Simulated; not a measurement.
# MnSe: magnetic order and moments

This session on MnSe sets out to make a base run at the listed cell, then find which magnetic order is lowest.

The COD entry's cell or inner coordinates are ideal or old and differ from later refinements, so a difference from it is no clean test against experiment.

Method: DFT PBE, scalar-relativistic, plane waves, PAW.

## (1) The structure to begin with

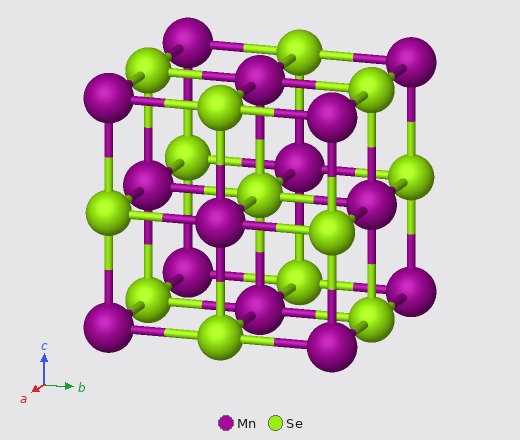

The starting structure, seen slightly off an axis (manganese purple, selenium green). Atoms on the faces are drawn again on the opposite ones. The cell drawn here is the conventional one.

Coordinates:

```
CELL_PARAMETERS angstrom
0.00000 2.72400 2.72400
2.72400 0.00000 2.72400
2.72400 2.72400 0.00000
ATOMIC_POSITIONS crystal
Mn 0.00000 0.00000 0.00000
Se 0.50000 0.50000 0.50000
```

The structure comes from the Crystallography Open Database; it is used as listed.

## (2) Quick check of gap, pressure and forces

File input.yaml:

```yaml
crystal:
  lattice:
    - [0.0, 2.724, 2.724]
    - [2.724, 0.0, 2.724]
    - [2.724, 2.724, 0.0]
  atoms:
    - { symbol: Mn, position: [0.0, 0.0, 0.0], spin: 4.0 }
    - { symbol: Se, position: [0.5, 0.5, 0.5] }
basis:
  ecutwfc: 420
kpoints:
  mp_grid: { grid: [6, 6, 6] }
hamiltonian:
  xc: pbe
scf:
  occupations: { method: gaussian, width: 0.1 }
output:
  forces: true
  stress: true
  eigenvalues: true
  populations: true
magnetization:
  spin_polarized: true
```

The run is started by

```
> dft run input.yaml --threads 1 --pin off --max-ram 2560MiB --backend cpu --events-out ev --progress --plain --runs-dir out
```

The log of the run:

```text
Warning: RAYON_NUM_THREADS=1 ignored (pool sized by the plan → 1); use --threads N
Engine: dft, aarch64-unknown-linux-gnu
Pseudopotentials: kind: paw
Pseudopotential: Mn, paw, valence charge 15, recommended cutoff 420 eV (normal), Mn.paw
Pseudopotential: Se, paw, valence charge 16, recommended cutoff 420 eV (normal), Se.paw
Functional definition: PBE
  parameter kappa = 0.804
  parameter beta = 0.06672455060314922
  exchange = pbe_x(kappa = kappa, mu = beta*pi^2/3)
  correlation = pbe_c(beta = beta)
Crystal: 2 atoms, lattice volume = 40.425 Å³
Basis set: ecut = 420 eV, 749 PW (Γ), exchange–correlation on 54×54×54 points (8 copies of the dense FFT grid, shifted against one another)
Bands: 22, of which v1, the nominal top of the filled ones, is band 16 counted from 1 (15 counted from 0)
Symmetry: 48 space group operations
Space group: Fm-3m (ITA 225), of the structure as read, at distance tolerance 3.4e-5 Å
Magnetic group: BNS 225.116 (UNI 1618), of the structure as read, at distance tolerance 3.4e-5 Å
k-points: 16 of 216
Non-local potential: Mn, projectors of the file, l = 0: 3, l = 1: 2, l = 2: 3, l = 3: 1
Non-local potential: Se, projectors of the file, l = 0: 2, l = 1: 2, l = 2: 3, l = 3: 1
PAW form: soft (Blöchl's): semilocal exchange-correlation on the pseudo side does not see the compensation charge
PAW one-centre angular grid: Mn, 590 points (default); XC on 64 Gauss nodes
PAW one-centre angular grid: Se, 590 points (default); XC on 64 Gauss nodes
Initial density: superposition of atomic densities (chi_scale 0.1, normalization cell, long waves kept (reshape's long-wave potential 0.00 eV rms))
Starting moments: Σ|m| = 4 μB on 1 of 2 sites
Initial wavefunctions: pseudopotential atomic-orbital guess
Functional: x = pbe(κ = 0.804, μ = 0.2195149727645171), c = pbe(β = 0.06672455060314922)
SCF iter   1: F=—  HF=-9369.284567 eV  |F-HF|=—  |Δ(HF+E_count)|=         —  Δρ=9.82e-2 (↑9.82e-2 ↓5.44e-2)  dr2=9.97e0  dr2_m=2.13e-1  M=4.126 μB ∫|m|=4.129 μB  β_m=0.30  ethr=3.10e-3  ⟨swp⟩=4.9  Hψ=2797  notcnv=0
Mixer restart at iter 1: flushing history
preconditioner: auto → Kerker (q_TF=auto, 2.610 Å⁻¹)  [metal: Δε(μ)=0.058 eV  Ē_g=8.879 eV  σ=0.100 eV  W_gap=0.31  n_scr=14 (ndim 8)  ℏωp=21.1 eV  f_vac=0.000  D(μ)=2.39/eV (n_scr^D=26)]
spin=Collinear: Kerker preconditioning applied to the charge; magnetization (m = ρ↑ − ρ↓) channel mixes plain (no charge-response kernel on spin).
SCF iter   2: F=—  HF=-9368.891487 eV  |F-HF|=—  |Δ(HF+E_count)|=   3.93e-1  Δρ=4.93e-2 (↑4.93e-2 ↓1.77e-2)  dr2=1.98e0  dr2_m=1.82e-1  M=4.442 μB ∫|m|=4.446 μB  β_m=0.40  ethr=3.10e-3  ⟨swp⟩=3.0  Hψ=1715  notcnv=0  defer=32
SCF iter   3: F=—  HF=-9368.658380 eV  |F-HF|=—  |Δ(HF+E_count)|=   2.33e-1  Δρ=1.66e-2 (↑1.66e-2 ↓1.03e-2)  dr2=3.39e-1  dr2_m=2.02e-2  M=4.458 μB ∫|m|=4.462 μB  β_m=0.53  ethr=3.10e-3  ⟨swp⟩=2.2  Hψ=1117  notcnv=0  defer=34
SCF iter   4: F=—  HF=-9368.533210 eV  |F-HF|=—  |Δ(HF+E_count)|=   1.25e-1  Δρ=8.91e-3 (↑5.18e-3 ↓8.91e-3)  dr2=2.39e-2  dr2_m=7.16e-3  M=4.597 μB ∫|m|=4.601 μB  β_m=0.58  ethr=1.09e-3  ⟨swp⟩=2.6  Hψ=1172  notcnv=0  defer=41
SCF iter   5: F=—  HF=-9368.550241 eV  |F-HF|=—  |Δ(HF+E_count)|=   1.70e-2  Δρ=6.91e-3 (↑2.74e-3 ↓6.91e-3)  dr2=2.13e-2  dr2_m=4.06e-3  M=4.634 μB ∫|m|=4.639 μB  β_m=0.79  ethr=7.70e-5  ⟨swp⟩=2.4  Hψ=1152  notcnv=0  defer=41
SCF iter   6: F=—  HF=-9368.557793 eV  |F-HF|=—  |Δ(HF+E_count)|=   7.55e-3  Δρ=1.73e-3 (↑1.59e-3 ↓1.73e-3)  dr2=6.57e-4  dr2_m=9.15e-4  M=4.637 μB ∫|m|=4.641 μB  β_m=0.87  ethr=6.88e-5  ⟨swp⟩=2.0  Hψ=986  notcnv=0  defer=41
SCF iter   7: F=—  HF=-9368.557787 eV  |F-HF|=—  |Δ(HF+E_count)|=   6.34e-6  Δρ=6.95e-4 (↑4.85e-4 ↓6.95e-4)  dr2=1.46e-4  dr2_m=1.05e-4  M=4.635 μB ∫|m|=4.639 μB  β_m=0.80  ethr=2.12e-6  ⟨swp⟩=2.1  Hψ=1134  notcnv=0  defer=40
SCF iter   8: F=—  HF=-9368.557798 eV  |F-HF|=—  |Δ(HF+E_count)|=   1.15e-5  Δρ=1.92e-4 (↑1.74e-4 ↓1.92e-4)  dr2=3.17e-5  dr2_m=7.56e-6  M=4.636 μB ∫|m|=4.640 μB  β_m=0.90  ethr=4.72e-7  ⟨swp⟩=2.1  Hψ=1075  notcnv=0  defer=40
SCF iter   9: F=—  HF=-9368.557809 eV  |F-HF|=—  |Δ(HF+E_count)|=   1.11e-5  Δρ=6.04e-5 (↑6.04e-5 ↓5.59e-5)  dr2=3.81e-7  dr2_m=1.13e-6  M=4.636 μB ∫|m|=4.640 μB  β_m=0.95  ethr=1.02e-7  ⟨swp⟩=2.0  Hψ=922  notcnv=0  defer=40
SCF iter  10: F=—  HF=-9368.557809 eV  |F-HF|=—  |Δ(HF+E_count)|=   1.13e-8  Δρ=1.19e-5 (↑1.11e-5 ↓1.19e-5)  dr2=7.45e-8  dr2_m=3.44e-8  M=4.636 μB ∫|m|=4.640 μB  β_m=0.97  ethr=1.23e-9  ⟨swp⟩=2.2  Hψ=978  notcnv=0  defer=40
SCF iter  11: F=-9368.557809 eV  HF=-9368.557810 eV  |F-HF|=1.80e-8  |Δ(HF+E_count)|=   6.50e-8  Δρ=4.58e-6 (↑3.35e-6 ↓4.58e-6)  dr2=2.55e-8  dr2_m=5.08e-10  M=4.636 μB ∫|m|=4.640 μB  ethr=2.40e-10  ⟨swp⟩=5.2  Hψ=2834  notcnv=0
SCF 1 converged in 11 iterations: F = -9368.557809 eV  dr2 = 2.55e-8
SCF converged after 11 iterations
Magnetization: 4.6359 μB (17.8179 up, 13.1821 down)
Absolute magnetization: 4.6363 μB (∫|ρ↑−ρ↓|, with the PAW one-centre terms)
Spin contamination: 0.0437 ħ² per cell (⟨S²⟩ above its minimum at these occupations)
Per-site moments (μB) at R_I (Å): [(4.229718952838676, 1.1236500000000003), (0.09423314493208927, 1.1236500000000003)]
Free energy (F): -9368.557809 eV
Harris-Foulkes:  -9368.557810 eV  (|F-HF|=1.80e-8)
Internal energy: -9368.553609 eV  (E = F + TS)
E sigma→0 (E₀):  -9368.555709 eV
Entropy (-TS):   -0.004201 eV (-2.100 meV/atom)
Fermi energy:    11.161845 eV
--- Per-component energies (eV) ---
  E_band       = -650.451200
  E_kinetic    = 417.712563
  E_local      = -4413.269806  (includes V_loc(G=0)·N_el)
  E_nonlocal   = -343.149106
  E_hartree    = 2009.509043
  E_xc         = -214.937578
  E_vxc        = -239.744384  (∫ρ·V_xc dr)
  E_paw        = -3218.704605  (= ΣΔE_a)
  E_vpaw       = -91.011315  (= ΣTr[D̂ρ^β])
  E_aug_tail   = -0.000546  (compensation charges beyond the density's cutoff)
  E_ewald      = -3605.713574
  E_smearing   = -0.004201  (= −TS)
  E_closure    = 0.000000  (closes the sum)
  Σ components = -9368.557809   (vs F -9368.557809, Δ=0.00e0)
--- Forces (eV/Å), atoms counted from 1 ---
  atom   1  Mn    -0.00000000     0.00000000    -0.00000000
  atom   2  Se    -0.00000000     0.00000000    -0.00000000
  max |Σ_I F_I| component: 3.75e-30 eV/Å
--- Stress (GPa, compression-positive) ---
       -2.420079      -0.000000      -0.000000
       -0.000000      -2.420079      -0.000000
        0.000000      -0.000000      -2.420079
  P = ⅓ Tr σ = -2.4201 GPa (-24.201 kbar)
--- Band table (eV; the first three rows and the last of 32) ---
  k-point 0 ↑: bands = ["-70.9048", "-39.6566", "-39.6566", "-39.6566", "-36.8873", "-36.8873", "-36.8809", "-36.8809", "-36.8809", "-3.4271", "7.6867", "7.6867", "7.6867", "7.7718", "7.7718", "9.6052", "9.6052", "9.6052", "12.1017", "19.3759", "19.3759", "19.3759"]
  k-point 1 ↑: bands = ["-70.9048", "-39.6578", "-39.6570", "-39.6570", "-36.8871", "-36.8871", "-36.8808", "-36.8808", "-36.8808", "-3.1874", "7.0619", "7.2875", "7.2875", "7.7915", "7.7915", "8.4819", "10.1843", "10.1843", "13.6829", "17.8312", "18.6971", "18.6971"]
  k-point 2 ↑: bands = ["-70.9047", "-39.6599", "-39.6576", "-39.6576", "-36.8866", "-36.8866", "-36.8807", "-36.8806", "-36.8806", "-2.6186", "5.2029", "6.6876", "6.6876", "7.9850", "7.9850", "8.3424", "11.0561", "11.0561", "14.0225", "16.8468", "16.8468", "18.2889"]
  k-point 15 ↓: bands = ["-66.3442", "-36.8661", "-36.8656", "-36.8617", "-36.8612", "-36.8610", "-35.1842", "-35.1827", "-35.1813", "-1.9247", "6.1215", "7.1604", "7.3515", "11.4341", "11.9908", "12.2379", "12.3367", "12.3610", "14.9502", "18.0016", "19.7059", "19.9697"]
--- Löwdin populations: 2 sites ---
  site symbol       q [e]    m [muB]
     0     Mn     14.0348     4.4327
     1     Se     16.8179     0.1706
  spilling = 0.004752 (of n_electrons = 31.000000)
```

Wall time 3.1 s (1 thread of Arm Neoverse V1, shared host); peak memory 0.31 GiB.

Per atom:

```tsv
atom	moment in the atom's sphere (μB)	Löwdin electrons
Mn1	4.23	14.03
Se2	0.09	16.82
```

The probe gives pressure -2.4 GPa, largest force 0.00 eV/Å, gap on this mesh none (metal). The gap decides the next run's mesh: 14×14×14 points.

## (3) Base run on a denser mesh

File input.yaml:

```yaml
crystal:
  lattice:
    - [0.0, 2.724, 2.724]
    - [2.724, 0.0, 2.724]
    - [2.724, 2.724, 0.0]
  atoms:
    - { symbol: Mn, position: [0.0, 0.0, 0.0], spin: 4.65 }
    - { symbol: Se, position: [0.5, 0.5, 0.5] }
basis:
  ecutwfc: 420
kpoints:
  mp_grid: { grid: [14, 14, 14] }
hamiltonian:
  xc: pbe
scf:
  occupations: { method: gaussian, width: 0.1 }
output:
  forces: true
  stress: true
  eigenvalues: true
  populations: true
  write_density: true
  write_potential: true
  elf: true
  volumetric_format: npy
magnetization:
  spin_polarized: true
```

The run is started by

```
> dft run input.yaml --threads 1 --pin off --max-ram 2560MiB --backend cpu --events-out ev --progress --plain --runs-dir out
```

The log of the run:

```text
Warning: RAYON_NUM_THREADS=1 ignored (pool sized by the plan → 1); use --threads N
Engine: dft, aarch64-unknown-linux-gnu
Pseudopotentials: kind: paw
Pseudopotential: Mn, paw, valence charge 15, recommended cutoff 420 eV (normal), Mn.paw
Pseudopotential: Se, paw, valence charge 16, recommended cutoff 420 eV (normal), Se.paw
Functional definition: PBE
  parameter kappa = 0.804
  parameter beta = 0.06672455060314922
  exchange = pbe_x(kappa = kappa, mu = beta*pi^2/3)
  correlation = pbe_c(beta = beta)
Crystal: 2 atoms, lattice volume = 40.425 Å³
Basis set: ecut = 420 eV, 749 PW (Γ), exchange–correlation on 54×54×54 points (8 copies of the dense FFT grid, shifted against one another)
Bands: 22, of which v1, the nominal top of the filled ones, is band 16 counted from 1 (15 counted from 0)
Symmetry: 48 space group operations
Space group: Fm-3m (ITA 225), of the structure as read, at distance tolerance 3.4e-5 Å
Magnetic group: BNS 225.116 (UNI 1618), of the structure as read, at distance tolerance 3.4e-5 Å
k-points: 104 of 2744
Non-local potential: Mn, projectors of the file, l = 0: 3, l = 1: 2, l = 2: 3, l = 3: 1
Non-local potential: Se, projectors of the file, l = 0: 2, l = 1: 2, l = 2: 3, l = 3: 1
PAW form: soft (Blöchl's): semilocal exchange-correlation on the pseudo side does not see the compensation charge
PAW one-centre angular grid: Mn, 590 points (default); XC on 64 Gauss nodes
PAW one-centre angular grid: Se, 590 points (default); XC on 64 Gauss nodes
Initial density: superposition of atomic densities (chi_scale 0.1, normalization cell, long waves kept (reshape's long-wave potential 0.00 eV rms))
Starting moments: Σ|m| = 4.65 μB on 1 of 2 sites
Initial wavefunctions: pseudopotential atomic-orbital guess
Functional: x = pbe(κ = 0.804, μ = 0.2195149727645171), c = pbe(β = 0.06672455060314922)
SCF iter   1: F=—  HF=-9369.396481 eV  |F-HF|=—  |Δ(HF+E_count)|=         —  Δρ=8.63e-2 (↑6.63e-2 ↓8.63e-2)  dr2=9.92e0  dr2_m=6.88e-2  M=4.134 μB ∫|m|=4.140 μB  β_m=0.30  ethr=3.10e-3  ⟨swp⟩=5.0  Hψ=18418  notcnv=0
Mixer restart at iter 1: flushing history
preconditioner: auto → Kerker (q_TF=auto, 2.610 Å⁻¹)  [metal: Δε(μ)=0.016 eV  Ē_g=8.919 eV  σ=0.100 eV  W_gap=0.09  n_scr=14 (ndim 8)  ℏωp=21.1 eV  f_vac=0.000  D(μ)=2.46/eV (n_scr^D=26)]
spin=Collinear: Kerker preconditioning applied to the charge; magnetization (m = ρ↑ − ρ↓) channel mixes plain (no charge-response kernel on spin).
SCF iter   2: F=—  HF=-9368.864683 eV  |F-HF|=—  |Δ(HF+E_count)|=   5.32e-1  Δρ=3.49e-2 (↑2.60e-2 ↓3.49e-2)  dr2=2.07e0  dr2_m=9.74e-3  M=4.383 μB ∫|m|=4.387 μB  β_m=0.39  ethr=3.10e-3  ⟨swp⟩=3.0  Hψ=11219  notcnv=0  defer=228
SCF iter   3: F=—  HF=-9368.640511 eV  |F-HF|=—  |Δ(HF+E_count)|=   2.24e-1  Δρ=1.20e-2 (↑1.09e-2 ↓1.20e-2)  dr2=2.91e-1  dr2_m=2.00e-3  M=4.519 μB ∫|m|=4.523 μB  β_m=0.60  ethr=3.10e-3  ⟨swp⟩=2.3  Hψ=7282  notcnv=0  defer=225
SCF iter   4: F=—  HF=-9368.525313 eV  |F-HF|=—  |Δ(HF+E_count)|=   1.15e-1  Δρ=1.12e-2 (↑4.69e-3 ↓1.12e-2)  dr2=4.91e-2  dr2_m=1.02e-2  M=4.700 μB ∫|m|=4.705 μB  β_m=0.80  ethr=9.37e-4  ⟨swp⟩=2.9  Hψ=8323  notcnv=0  defer=245
SCF iter   5: F=—  HF=-9368.546121 eV  |F-HF|=—  |Δ(HF+E_count)|=   2.08e-2  Δρ=2.95e-3 (↑1.36e-3 ↓2.95e-3)  dr2=4.13e-3  dr2_m=7.29e-4  M=4.717 μB ∫|m|=4.722 μB  β_m=0.90  ethr=1.58e-4  ⟨swp⟩=2.0  Hψ=6664  notcnv=0  defer=250
SCF iter   6: F=—  HF=-9368.547272 eV  |F-HF|=—  |Δ(HF+E_count)|=   1.15e-3  Δρ=3.53e-4 (↑3.49e-4 ↓3.53e-4)  dr2=1.70e-4  dr2_m=4.43e-6  M=4.720 μB ∫|m|=4.725 μB  β_m=0.95  ethr=1.33e-5  ⟨swp⟩=2.2  Hψ=7028  notcnv=0  defer=249
SCF iter   7: F=—  HF=-9368.547387 eV  |F-HF|=—  |Δ(HF+E_count)|=   1.16e-4  Δρ=2.03e-4 (↑1.87e-4 ↓2.03e-4)  dr2=6.33e-5  dr2_m=2.13e-7  M=4.721 μB ∫|m|=4.726 μB  β_m=0.81  ethr=5.48e-7  ⟨swp⟩=2.0  Hψ=7333  notcnv=0  defer=249
SCF iter   8: F=—  HF=-9368.547370 eV  |F-HF|=—  |Δ(HF+E_count)|=   1.73e-5  Δρ=8.45e-5 (↑5.29e-5 ↓8.45e-5)  dr2=5.77e-6  dr2_m=7.78e-7  M=4.720 μB ∫|m|=4.726 μB  β_m=0.90  ethr=2.04e-7  ⟨swp⟩=2.0  Hψ=7290  notcnv=0  defer=249
SCF iter   9: F=—  HF=-9368.547372 eV  |F-HF|=—  |Δ(HF+E_count)|=   2.08e-6  Δρ=2.17e-5 (↑1.11e-5 ↓2.17e-5)  dr2=3.96e-7  dr2_m=3.77e-8  M=4.721 μB ∫|m|=4.726 μB  β_m=0.95  ethr=1.86e-8  ⟨swp⟩=2.0  Hψ=5905  notcnv=0  defer=249
SCF iter  10: F=—  HF=-9368.547372 eV  |F-HF|=—  |Δ(HF+E_count)|=   3.91e-8  Δρ=4.20e-6 (↑4.20e-6 ↓2.25e-6)  dr2=6.07e-9  dr2_m=2.31e-9  M=4.721 μB ∫|m|=4.726 μB  β_m=0.98  ethr=1.28e-9  ⟨swp⟩=2.0  Hψ=5735  notcnv=0  defer=249
SCF iter  11: F=-9368.547372 eV  HF=-9368.547372 eV  |F-HF|=3.86e-9  |Δ(HF+E_count)|=   3.45e-9  Δρ=1.81e-6 (↑1.81e-6 ↓1.67e-6)  dr2=4.28e-9  dr2_m=4.24e-11  M=4.720 μB ∫|m|=4.726 μB  ethr=1.96e-11  ⟨swp⟩=6.9  Hψ=26746  notcnv=0
SCF 1 converged in 11 iterations: F = -9368.547372 eV  dr2 = 4.28e-9
SCF converged after 11 iterations
Magnetization: 4.7205 μB (17.8602 up, 13.1398 down)
Absolute magnetization: 4.7207 μB (∫|ρ↑−ρ↓|, with the PAW one-centre terms)
Spin contamination: 0.0366 ħ² per cell (⟨S²⟩ above its minimum at these occupations)
Per-site moments (μB) at R_I (Å): [(4.27565241240951, 1.1236500000000003), (0.11450175751462029, 1.1236500000000003)]
Free energy (F): -9368.547372 eV
Harris-Foulkes:  -9368.547372 eV  (|F-HF|=3.86e-9)
Internal energy: -9368.542124 eV  (E = F + TS)
E sigma→0 (E₀):  -9368.544748 eV
Entropy (-TS):   -0.005248 eV (-2.624 meV/atom)
Fermi energy:    11.107458 eV
--- Per-component energies (eV) ---
  E_band       = -650.145780
  E_kinetic    = 417.722118
  E_local      = -4413.562058  (includes V_loc(G=0)·N_el)
  E_nonlocal   = -343.036638
  E_hartree    = 2009.758626
  E_xc         = -214.989745
  E_vxc        = -239.811009  (∫ρ·V_xc dr)
  E_paw        = -3218.720308  (= ΣΔE_a)
  E_vpaw       = -90.973479  (= ΣTr[D̂ρ^β])
  E_aug_tail   = -0.000546  (compensation charges beyond the density's cutoff)
  E_ewald      = -3605.713574
  E_smearing   = -0.005248  (= −TS)
  E_closure    = 0.000000  (closes the sum)
  Σ components = -9368.547372   (vs F -9368.547372, Δ=0.00e0)
--- Forces (eV/Å), atoms counted from 1 ---
  atom   1  Mn    -0.00000000    -0.00000000     0.00000000
  atom   2  Se    -0.00000000    -0.00000000     0.00000000
  max |Σ_I F_I| component: 4.47e-30 eV/Å
--- Stress (GPa, compression-positive) ---
       -1.615380      -0.000000      -0.000000
        0.000000      -1.615380       0.000000
       -0.000000       0.000000      -1.615380
  P = ⅓ Tr σ = -1.6154 GPa (-16.154 kbar)
--- Band table (eV; the first three rows and the last of 208) ---
  k-point 0 ↑: bands = ["-70.9489", "-39.7004", "-39.7004", "-39.7004", "-36.8396", "-36.8396", "-36.8333", "-36.8333", "-36.8333", "-3.4168", "7.6471", "7.6471", "7.6471", "7.7370", "7.7370", "9.6152", "9.6152", "9.6152", "12.0967", "19.3644", "19.3644", "19.3644"]
  k-point 1 ↑: bands = ["-70.9489", "-39.7006", "-39.7005", "-39.7005", "-36.8396", "-36.8396", "-36.8333", "-36.8332", "-36.8332", "-3.3710", "7.5773", "7.6026", "7.6026", "7.6888", "7.6888", "9.1999", "9.7460", "9.7460", "12.5693", "18.7523", "19.3374", "19.3374"]
  k-point 2 ↑: bands = ["-70.9489", "-39.7012", "-39.7006", "-39.7006", "-36.8395", "-36.8395", "-36.8332", "-36.8332", "-36.8332", "-3.2381", "7.2475", "7.3572", "7.3572", "7.7299", "7.7299", "8.5908", "10.0601", "10.0601", "13.4223", "17.9967", "18.9405", "18.9405"]
  k-point 103 ↓: bands = ["-66.3365", "-36.8154", "-36.8148", "-36.8105", "-36.8103", "-36.8099", "-35.1766", "-35.1759", "-35.1738", "-1.8725", "6.3838", "6.8352", "7.2129", "11.7807", "12.0319", "12.1219", "12.3172", "12.3729", "15.9760", "18.4075", "18.5149", "19.2731"]
--- Löwdin populations: 2 sites ---
  site symbol       q [e]    m [muB]
     0     Mn     14.0173     4.4824
     1     Se     16.8367     0.2003
  spilling = 0.004709 (of n_electrons = 31.000000)
```

Wall time 16 s (1 thread of Arm Neoverse V1, shared host); peak memory 0.42 GiB.

Per atom:

```tsv
atom	moment in the atom's sphere (μB)	Löwdin electrons
Mn1	4.28	14.02
Se2	0.11	16.84
```

Axes a, b and c in the maps are those of this run's conventional cell (a, b, c = 5.448, 5.448, 5.448 Å).

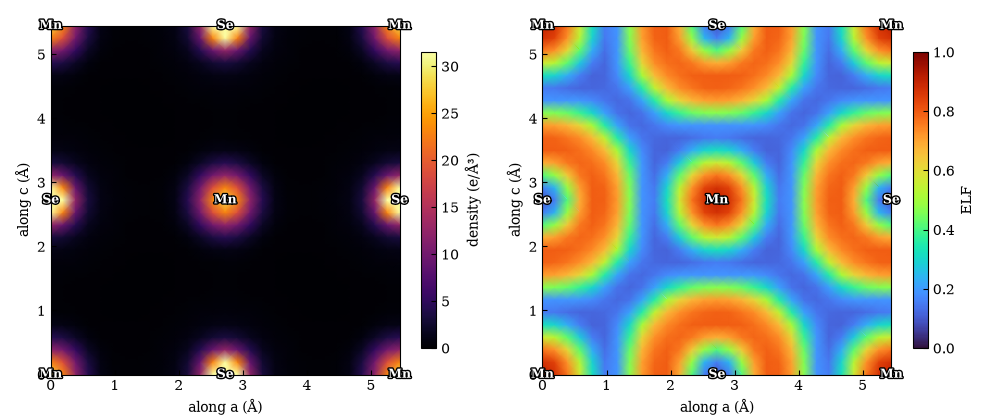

Density (left) and ELF (right) in a lattice plane of the grid's cell (edges 5.45 and 5.45 Å, at 0.000 of the third edge), which holds Mn and Se. Only atoms in the plane are labelled; the density scale stops at 31.52 e/Å³. Both are smooth fields of the valence electrons: close to the nuclei they are not physical.

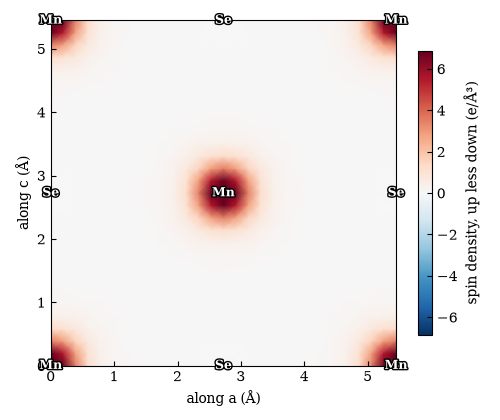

Spin density in a lattice plane of the grid's cell (edges 5.45 and 5.45 Å, at 0.000 of the third edge), which holds Mn and Se.

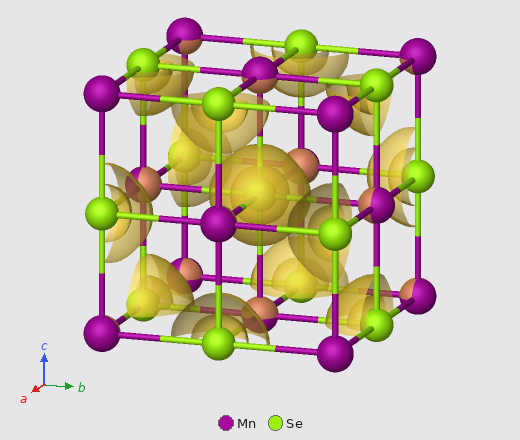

Surface of ELF = 0.74, drawn in one cell.

The highest ELF values outside the cores: 0.80 in the shell around Se, 0.8 Å from Se.

Read-out: -4684.2724 eV/atom at zero smearing, pressure -1.62 GPa and no gap on the mesh. Site moments in spheres: Mn +4.28, Se +0.11 μB; cell moment 4.72 μB.

(Part 1 of 4 ends here.)
